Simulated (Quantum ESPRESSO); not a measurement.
**E(M) of Mn3ZnC**

Aim: the energy of Mn3ZnC as a function of the total spin moment of its primitive cell.

Program: Quantum ESPRESSO 7.5. Level of theory: PBEsol; plane waves with GBRV 1.5 PBEsol potentials, no spin-orbit coupling. Results are calculated unless marked as measured.

## 1. Starting point

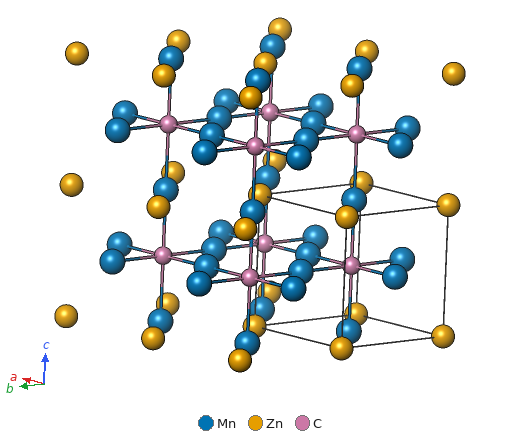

Start, viewed from a free direction; manganese blue, zinc orange, carbon pink. 2×2×2 cells are drawn. Some periodic images of atoms are drawn too.

Coordinates:

```cif
data_structure
_symmetry_space_group_name_H-M 'P 1'
_symmetry_Int_Tables_number 1
_cell_length_a 3.8755
_cell_length_b 3.8755
_cell_length_c 3.8755
_cell_angle_alpha 90.000
_cell_angle_beta 90.000
_cell_angle_gamma 90.000
_cell_volume 58.21
loop_
_atom_site_label
_atom_site_type_symbol
_atom_site_fract_x
_atom_site_fract_y
_atom_site_fract_z
_atom_site_occupancy
Mn1 Mn 0.00000 0.50000 0.50000 1
Mn2 Mn 0.50000 0.50000 0.00000 1
Mn3 Mn 0.50000 0.00000 0.50000 1
Zn4 Zn 0.00000 0.00000 0.00000 1
C5 C 0.50000 0.50000 0.50000 1
```

The cell comes from Materials Project 2023-11-01, a database of computed structures, and need not be the stable phase.

## 2. The free run

pw.in reads:

```
&CONTROL
  calculation = 'scf'
  prefix = 'pwscf'
  outdir = './tmp'
  pseudo_dir = './pseudo'
  disk_io = 'nowf'
/
&SYSTEM
  ibrav = 0
  celldm(1) = 8
  nat = 5
  ntyp = 3
  ecutwfc = 40
  ecutrho = 280
  nbnd = 50
  occupations = 'smearing'
  smearing = 'fd'
  degauss = 0.00999582
  nspin = 2
  starting_magnetization(1) = 0.2333
  starting_magnetization(2) = 0
  starting_magnetization(3) = 0
/
&ELECTRONS
  conv_thr = 1d-08
  electron_maxstep = 150
  mixing_beta = 0.3
/
ATOMIC_SPECIES
Mn     54.9380 mn_pbesol_v1.5.uspp.F.UPF
Zn     65.3800 zn_pbesol_v1.uspp.F.UPF
C      12.0110 c_pbesol_v1.2.uspp.F.UPF
CELL_PARAMETERS alat
   0.9154629394817    0.0000000000000    0.0000000000000
   0.0000000000000    0.9154629394817    0.0000000000000
   0.0000000000000    0.0000000000000    0.9154629394817
ATOMIC_POSITIONS crystal
Mn      0.0000000000    0.5000000000    0.5000000000
Mn      0.5000000000    0.5000000000    0.0000000000
Mn      0.5000000000    0.0000000000    0.5000000000
Zn      0.0000000000    0.0000000000    0.0000000000
C       0.5000000000    0.5000000000    0.5000000000
K_POINTS automatic
8 8 8 0 0 0
```

Launch:

```console
> OMP_NUM_THREADS=1 mpirun -n 2 pw.x -nk 2 -in pw.in > pw.out
```

The program printed:

```text
Program PWSCF v.7.5 starts

     Message from routine setup:
     using ibrav=0 with symmetry is DISCOURAGED, use correct ibrav instead

     K-points division:     npool     =       2
     Subspace diagonalization in iterative solution of the eigenvalue problem:

     G-vector sticks info
     --------------------
     sticks:   dense  smooth     PW     G-vecs:    dense   smooth      PW
     Sum        1201     673    213                31103    13397    2325

     Using Slab Decomposition

     bravais-lattice index     =            0
     lattice parameter (alat)  =       8.0000  a.u.
     unit-cell volume          =     392.8188 (a.u.)^3
     number of atoms/cell      =            5
     number of atomic types    =            3
     number of electrons       =        69.00
     number of Kohn-Sham states=           50
     kinetic-energy cutoff     =      40.0000  Ry
     charge density cutoff     =     280.0000  Ry
     scf convergence threshold =      1.0E-08
     mixing beta               =       0.3000
     number of iterations used =            8  plain     mixing
     Exchange-correlation= SLA  PW   PSX  PSC
                           (   1   4  10   8   0   0   0)

     celldm(1)=   8.000000  celldm(2)=   0.000000  celldm(3)=   0.000000
     celldm(4)=   0.000000  celldm(5)=   0.000000  celldm(6)=   0.000000

     crystal axes: (cart. coord. in units of alat)
               a(1) = (   0.915463   0.000000   0.000000 )
               a(2) = (   0.000000   0.915463   0.000000 )
               a(3) = (   0.000000   0.000000   0.915463 )

     reciprocal axes: (cart. coord. in units 2 pi/alat)
               b(1) = (  1.092344  0.000000  0.000000 )
               b(2) = (  0.000000  1.092344  0.000000 )
               b(3) = (  0.000000  0.000000  1.092344 )

     PseudoPot. # 1 for Mn read from file:
     mn_pbesol_v1.5.uspp.F.UPF
     Pseudo is Ultrasoft + core correction, Zval = 15.0
     Generated by new atomic code, or converted to UPF format
     Using radial grid of  859 points,  6 beta functions with:
                l(1) =   0
                l(2) =   0
                l(3) =   1
                l(4) =   1
                l(5) =   2
                l(6) =   2
     Q(r) pseudized with  8 coefficients,  rinner =    0.950   0.950   0.950
                                                       0.950   0.950

     PseudoPot. # 2 for Zn read from file:
     zn_pbesol_v1.uspp.F.UPF
     Pseudo is Ultrasoft, Zval = 20.0
     Generated by new atomic code, or converted to UPF format
     Using radial grid of  943 points,  6 beta functions with:
                l(1) =   0
                l(2) =   0
                l(3) =   1
                l(4) =   1
                l(5) =   2
                l(6) =   2
     Q(r) pseudized with  8 coefficients,  rinner =    1.100   1.100   1.100
                                                       1.100   1.100

     PseudoPot. # 3 for C  read from file:
     c_pbesol_v1.2.uspp.F.UPF
     Pseudo is Ultrasoft + core correction, Zval =  4.0
     Generated by new atomic code, or converted to UPF format
     Using radial grid of  721 points,  4 beta functions with:
                l(1) =   0
                l(2) =   0
                l(3) =   1
                l(4) =   1
     Q(r) pseudized with  8 coefficients,  rinner =    1.100   1.100   1.100

     atomic species   valence    mass     pseudopotential
     Mn               15.00    54.93800     Mn( 1.00)
     Zn               20.00    65.38000     Zn( 1.00)
     C                 4.00    12.01100     C ( 1.00)

     Starting magnetic structure
     atomic species   magnetization
     Mn              0.233
     Zn              0.000
     C               0.000

     48 Sym. Ops., with inversion, found

   Cartesian axes

     site n.     atom                  positions (alat units)
         1        Mn     tau(   1) = (   0.0000000   0.4577315   0.4577315  )
         2        Mn     tau(   2) = (   0.4577315   0.4577315   0.0000000  )
         3        Mn     tau(   3) = (   0.4577315   0.0000000   0.4577315  )
         4        Zn     tau(   4) = (   0.0000000   0.0000000   0.0000000  )
         5        C      tau(   5) = (   0.4577315   0.4577315   0.4577315  )

     number of k points=    35  Fermi-Dirac smearing, width (Ry)=  0.0100
                       cart. coord. in units 2pi/alat
        k(    1) = (   0.0000000   0.0000000   0.0000000), wk =   0.0019531
        k(    2) = (   0.0000000   0.0000000   0.1365429), wk =   0.0117188
        k(    3) = (   0.0000000   0.0000000   0.2730859), wk =   0.0117188
        k(    4) = (   0.0000000   0.0000000   0.4096288), wk =   0.0117188
        k(    5) = (   0.0000000   0.0000000  -0.5461718), wk =   0.0058594
        [... 30 further k-points ...]

     Dense  grid:    31103 G-vectors     FFT dimensions: (  40,  40,  40)

     Smooth grid:    13397 G-vectors     FFT dimensions: (  30,  30,  30)

     Check: negative core charge=   -0.000057
     Generating pointlists ...
     new r_m :   0.1888 (alat units)  1.5105 (a.u.) for type    1
     new r_m :   0.2670 (alat units)  2.1362 (a.u.) for type    2
     new r_m :   0.1888 (alat units)  1.5105 (a.u.) for type    3

     Initial potential from superposition of free atoms

     starting charge      67.4996, renormalised to      69.0000
     Starting wfcs are   56 randomized atomic wfcs

     Self-consistent Calculation

     iteration #  1     ecut=    40.00 Ry     beta= 0.30
     Davidson diagonalization with overlap
     ethr =  1.00E-02,  avg # of iterations =  2.9

     total energy              =   -1095.16368528 Ry
     estimated scf accuracy    <      25.94686923 Ry

     total magnetization       =     7.25 Bohr mag/cell
     absolute magnetization    =     7.52 Bohr mag/cell

     iteration #  2     ecut=    40.00 Ry     beta= 0.30
     Davidson diagonalization with overlap
     ethr =  1.00E-02,  avg # of iterations =  2.4

     total energy              =   -1105.52115948 Ry
     estimated scf accuracy    <      13.91799601 Ry

     total magnetization       =     6.03 Bohr mag/cell
     absolute magnetization    =     6.37 Bohr mag/cell

     iteration #  3     ecut=    40.00 Ry     beta= 0.30
     Davidson diagonalization with overlap
     ethr =  1.00E-02,  avg # of iterations =  2.0

     total energy              =   -1106.06789579 Ry
     estimated scf accuracy    <       2.27847991 Ry

     total magnetization       =     7.50 Bohr mag/cell
     absolute magnetization    =     8.19 Bohr mag/cell

     [... further iterations left out ...]

     iteration # 13     ecut=    40.00 Ry     beta= 0.30
     Davidson diagonalization with overlap
     ethr =  1.08E-08,  avg # of iterations =  2.0

     total energy              =   -1105.96897653 Ry
     estimated scf accuracy    <       0.00001464 Ry

     total magnetization       =     6.75 Bohr mag/cell
     absolute magnetization    =     7.49 Bohr mag/cell

     iteration # 14     ecut=    40.00 Ry     beta= 0.30
     Davidson diagonalization with overlap
     ethr =  1.08E-08,  avg # of iterations =  2.1

     total energy              =   -1105.96898203 Ry
     estimated scf accuracy    <       0.00000107 Ry

     total magnetization       =     6.74 Bohr mag/cell
     absolute magnetization    =     7.48 Bohr mag/cell

     iteration # 15     ecut=    40.00 Ry     beta= 0.30
     Davidson diagonalization with overlap
     ethr =  1.56E-09,  avg # of iterations =  2.0

     total energy              =   -1105.96898231 Ry
     estimated scf accuracy    <       0.00000003 Ry

     total magnetization       =     6.74 Bohr mag/cell
     absolute magnetization    =     7.48 Bohr mag/cell

     iteration # 16     ecut=    40.00 Ry     beta= 0.30
     Davidson diagonalization with overlap
     ethr =  4.23E-11,  avg # of iterations =  2.0

     Magnetic moment per site  (integrated on atomic sphere of radius R)
     atom   1 (R=0.189)  charge= 11.9720  magn=  2.0283
     atom   2 (R=0.189)  charge= 11.9720  magn=  2.0283
     atom   3 (R=0.189)  charge= 11.9720  magn=  2.0283
     atom   4 (R=0.267)  charge= 18.9107  magn= -0.0707
     atom   5 (R=0.189)  charge=  3.0507  magn= -0.1684

     End of self-consistent calculation

     [... lines left out ...]
     the Fermi energy is    15.6056 ev

!    total energy              =   -1105.96898234 Ry
     estimated scf accuracy    <          2.3E-09 Ry
     smearing contrib. (-TS)   =      -0.01728767 Ry
     internal energy E=F+TS    =   -1105.95169468 Ry

     The total energy is F=E-TS. E is the sum of the following terms:
     one-electron contribution =    -639.75623292 Ry
     hartree contribution      =     353.56527739 Ry
     xc contribution           =    -124.30935331 Ry
     ewald contribution        =    -695.45138583 Ry

     total magnetization       =     6.74 Bohr mag/cell
     absolute magnetization    =     7.48 Bohr mag/cell

     convergence has been achieved in  16 iterations

=------------------------------------------------------------------------------=
   JOB DONE.
=------------------------------------------------------------------------------=
```

It took 88 s on 2 MPI ranks of Intel Xeon Platinum 8375C at 2.90GHz (Ice Lake), shared host; peak memory 0.31 GiB; 2.9 min of CPU time.

Spin moment in the atom's sphere by atom:

```tsv
atom	spin moment in the atom's sphere (μB)
Mn1	2.03
Mn2	2.03
Mn3	2.03
Zn4	-0.07
C5	-0.17
```

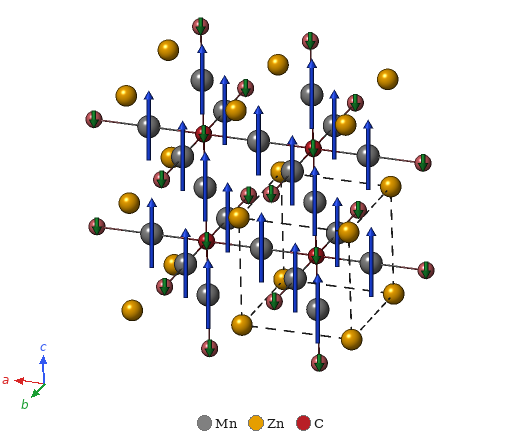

Spin moment in the atom's sphere as arrows, the longest 2.03 μB. Up and down stand for the sign. Arrows give size and sign along the axis of quantisation, drawn up and down the page. Each arrow also spans its atom, so small moments look longer than they are. The two directions have two colours. 2×1×2 cells are drawn. Some periodic images of atoms are drawn too.

Numbers from this step:

| Property | Result |
| --- | --- |
| smearing term TS | 0.2352 eV |
| magnetization | 6.743 μB |
| absolute magnetization | 7.477 μB |
| final state | ferromagnetic |

## 3. Moment fixed at 0 μB

The two spin channels are filled to separate Fermi energies, so that the total moment meets the target. Half of the up one less the down one is the slope dE/dM.

Edit pw.in of step 2 so:

```diff
@@ -19,5 +19,6 @@
   nspin = 2
-  starting_magnetization(1) = 0.2333
+  starting_magnetization(1) = 0.0117
   starting_magnetization(2) = 0
   starting_magnetization(3) = 0
+  tot_magnetization = 0
 /
```

The program printed:

```text
     [... lines left out ...]
Program PWSCF v.7.5 starts
     [... lines left out ...]
     number of atoms/cell      =            5
     [... lines left out ...]
     number of electrons       =        69.00 (up:  34.50, down:  34.50)
     number of Kohn-Sham states=           50
     kinetic-energy cutoff     =      40.0000  Ry
     charge density cutoff     =     280.0000  Ry
     scf convergence threshold =      1.0E-08
     [... lines left out ...]
     48 Sym. Ops., with inversion, found
     [... lines left out ...]
     number of k points=    35  Fermi-Dirac smearing, width (Ry)=  0.0100
     [... lines left out ...]
     iteration # 14     ecut=    40.00 Ry     beta= 0.30
     [... lines left out ...]
     Magnetic moment per site  (integrated on atomic sphere of radius R)
     atom   1 (R=0.189)  charge= 11.9478  magn=  0.0000
     atom   2 (R=0.189)  charge= 11.9478  magn=  0.0000
     atom   3 (R=0.189)  charge= 11.9478  magn=  0.0000
     atom   4 (R=0.267)  charge= 18.8929  magn= -0.0000
     atom   5 (R=0.189)  charge=  3.0400  magn=  0.0000
     [... lines left out ...]
     the spin up/dw Fermi energies are    15.2856   15.2858 ev
!    total energy              =   -1105.91617612 Ry
     estimated scf accuracy    <          8.6E-09 Ry
     smearing contrib. (-TS)   =      -0.03953864 Ry
     [... lines left out ...]
     total magnetization       =    -0.00 Bohr mag/cell
     absolute magnetization    =     0.00 Bohr mag/cell
     convergence has been achieved in  14 iterations
```

Run time: 78 s. Hardware: 2 MPI ranks; peak memory 0.34 GiB; 2.6 min of CPU time.

This step gave:

| Item | Value |
| --- | --- |
| magnetization | 0 μB |
| absolute magnetization | 0 μB |
| half the difference of the two Fermi energies | -0.1 meV |
| largest moment | 0 μB |

## 4. Moment fixed at 1.138 μB

Edit pw.in of step 3 so:

```diff
@@ -19,6 +19,6 @@
   nspin = 2
-  starting_magnetization(1) = 0.0117
+  starting_magnetization(1) = 0.0253
   starting_magnetization(2) = 0
   starting_magnetization(3) = 0
-  tot_magnetization = 0
+  tot_magnetization = 1.138
 /
```

The program printed:

```text
     [... lines left out ...]
Program PWSCF v.7.5 starts
     [... lines left out ...]
     number of atoms/cell      =            5
     [... lines left out ...]
     number of electrons       =        69.00 (up:  35.07, down:  33.93)
     number of Kohn-Sham states=           50
     kinetic-energy cutoff     =      40.0000  Ry
     charge density cutoff     =     280.0000  Ry
     scf convergence threshold =      1.0E-08
     [... lines left out ...]
     48 Sym. Ops., with inversion, found
     [... lines left out ...]
     number of k points=    35  Fermi-Dirac smearing, width (Ry)=  0.0100
     [... lines left out ...]
     iteration # 16     ecut=    40.00 Ry     beta= 0.30
     [... lines left out ...]
     Magnetic moment per site  (integrated on atomic sphere of radius R)
     atom   1 (R=0.189)  charge= 11.9485  magn=  0.3602
     atom   2 (R=0.189)  charge= 11.9485  magn=  0.3602
     atom   3 (R=0.189)  charge= 11.9485  magn=  0.3602
     atom   4 (R=0.267)  charge= 18.8929  magn= -0.0186
     atom   5 (R=0.189)  charge=  3.0405  magn= -0.0339
     [... lines left out ...]
     the spin up/dw Fermi energies are    15.1877   15.3705 ev
!    total energy              =   -1105.92027823 Ry
     estimated scf accuracy    <          3.5E-09 Ry
     smearing contrib. (-TS)   =      -0.03755050 Ry
     [... lines left out ...]
     total magnetization       =     1.14 Bohr mag/cell
     absolute magnetization    =     1.33 Bohr mag/cell
     convergence has been achieved in  16 iterations
```

Run time: 82 s. Hardware: 2 MPI ranks; peak memory 0.34 GiB; 2.7 min of CPU time.

Spin moment in the atom's sphere by atom:

```tsv
atom	spin moment in the atom's sphere (μB)
Mn1	0.360
Mn2	0.360
Mn3	0.360
Zn4	-0.019
C5	-0.034
```

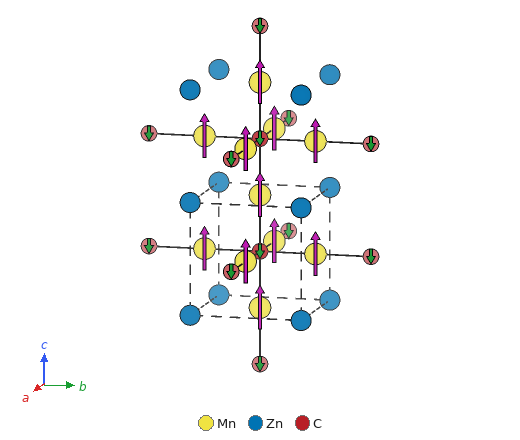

Spin moment in the atom's sphere as arrows, the longest 0.360 μB. Up and down stand for the sign. Arrows give size and sign along the axis of quantisation, drawn up and down the page. Each arrow also spans its atom, so small moments look longer than they are. The two directions have two colours. 1×1×2 cells are drawn. Some periodic images of atoms are drawn too.

Numbers from this step:

```yaml
magnetization: 1.138 μB
absolute_magnetization: 1.327 μB
half_the_difference_of_the_two_fermi_energies: -91.4 meV
```

## 5. Moment fixed at 2.276 μB

Edit pw.in of step 4 so:

```diff
@@ -14,3 +14,3 @@
   ecutrho = 280
-  nbnd = 50
+  nbnd = 51
   occupations = 'smearing'
@@ -19,6 +19,6 @@
   nspin = 2
-  starting_magnetization(1) = 0.0253
+  starting_magnetization(1) = 0.0506
   starting_magnetization(2) = 0
   starting_magnetization(3) = 0
-  tot_magnetization = 1.138
+  tot_magnetization = 2.276
 /
```

The program printed:

```text
     [... lines left out ...]
Program PWSCF v.7.5 starts
     [... lines left out ...]
     number of atoms/cell      =            5
     [... lines left out ...]
     number of electrons       =        69.00 (up:  35.64, down:  33.36)
     number of Kohn-Sham states=           51
     kinetic-energy cutoff     =      40.0000  Ry
     charge density cutoff     =     280.0000  Ry
     scf convergence threshold =      1.0E-08
     [... lines left out ...]
     48 Sym. Ops., with inversion, found
     [... lines left out ...]
     number of k points=    35  Fermi-Dirac smearing, width (Ry)=  0.0100
     [... lines left out ...]
     iteration # 16     ecut=    40.00 Ry     beta= 0.30
     [... lines left out ...]
     Magnetic moment per site  (integrated on atomic sphere of radius R)
     atom   1 (R=0.189)  charge= 11.9504  magn=  0.7095
     atom   2 (R=0.189)  charge= 11.9504  magn=  0.7095
     atom   3 (R=0.189)  charge= 11.9504  magn=  0.7095
     atom   4 (R=0.267)  charge= 18.8933  magn= -0.0316
     atom   5 (R=0.189)  charge=  3.0414  magn= -0.0654
     [... lines left out ...]
     the spin up/dw Fermi energies are    15.1352   15.4175 ev
!    total energy              =   -1105.93025963 Ry
     estimated scf accuracy    <          1.9E-09 Ry
     smearing contrib. (-TS)   =      -0.03391916 Ry
     [... lines left out ...]
     total magnetization       =     2.28 Bohr mag/cell
     absolute magnetization    =     2.61 Bohr mag/cell
     convergence has been achieved in  16 iterations
```

The job ended after 82 s (2 MPI ranks; peak memory 0.34 GiB).

This step gave:

```yaml
magnetization: 2.276 μB
absolute_magnetization: 2.607 μB
half_the_difference_of_the_two_fermi_energies: -141.2 meV
largest_moment: 0.7095 μB
```

## 6. The curve

The runs not shown differ in the target, the start and the number of states alone. The point at 6.74 μB is the free run, entered with slope zero.

Energy over the lowest against total spin moment:

```tsv
total spin moment (μB a cell)	energy over the lowest (meV a cell)
0.00	718
1.14	663
2.28	527
3.41	355
4.55	185
5.69	54.7
6.74	0
6.83	0.542
7.96	139
9.10	469
```

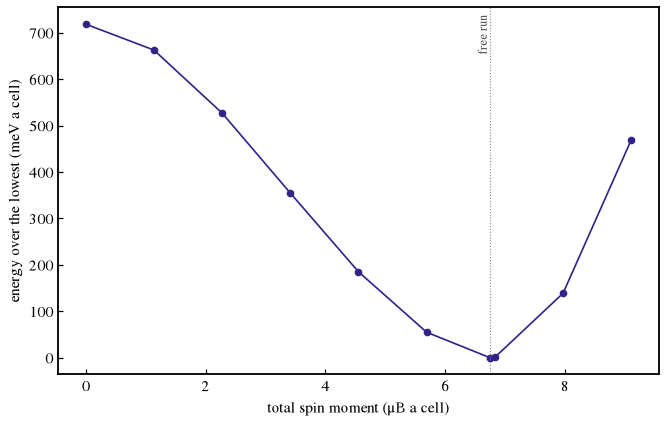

Energy over the lowest against total spin moment.

The dE/dM by total spin moment:

```tsv
total spin moment (μB a cell)	dE/dM (meV/μB)
0.00	-0.120
1.14	-91.4
2.28	-141
3.41	-156
4.55	-137
5.69	-88.3
6.74	0
6.83	13.2
7.96	213
9.10	386
```

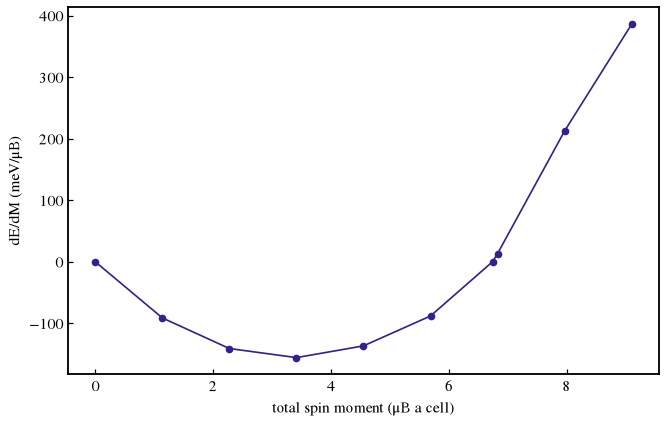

dE/dM, plotted against total spin moment.

The largest site moment by total spin moment:

```tsv
total spin moment (μB a cell)	largest site moment (μB)
0.00	3.2e-5
1.14	0.360
2.28	0.710
3.41	1.05
4.55	1.38
5.69	1.72
6.74	2.03
6.83	2.05
7.96	2.36
9.10	2.64
```

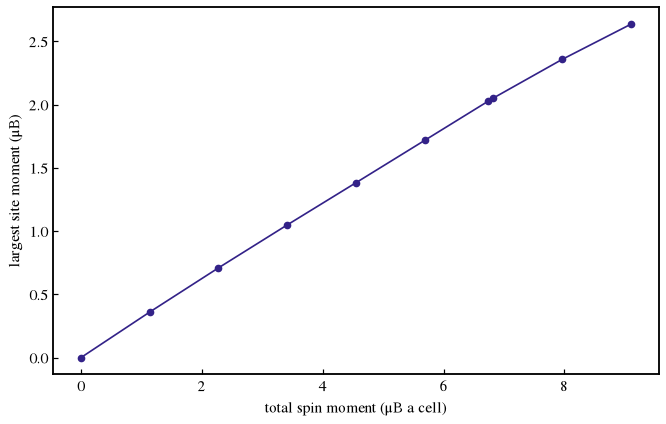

Largest site moment against total spin moment.

## 7. Results

| Quantity | Value |
| --- | --- |
| moment of the free run | 6.74 μB a cell |
| energy at zero total moment | 718 meV a cell over the lowest |
| ΔE/ΔM² from the lowest point to 7.96 and to 5.69 μB | 93 and 49 meV/μB² |

In words: At zero total moment the site moments vanish, so the 718 meV a cell is the energy of forming them. The points show one minimum alone. All runs start parallel; opposed orders may lie lower. Energies are free energies at an electronic temperature of 1580 K, which lowers moments and differences where the moments are itinerant.

[Logs and program files are shortened in this print: banners, set-up blocks, solver, clock and traceback lines can be left out without a mark of their own.]

[Logs are printed without paths, hosts, clocks, repeated set-up lines and the standing remarks that a program may print on its own settings, such as how far it seeks lower states.]

[Hosts, paths, dates, database ids (printed as entryN), source tags and the programs' standing remarks are cut or masked in the printed files.]

[Where a cell is said to come from a database of computed structures, the database is the Materials Project.]
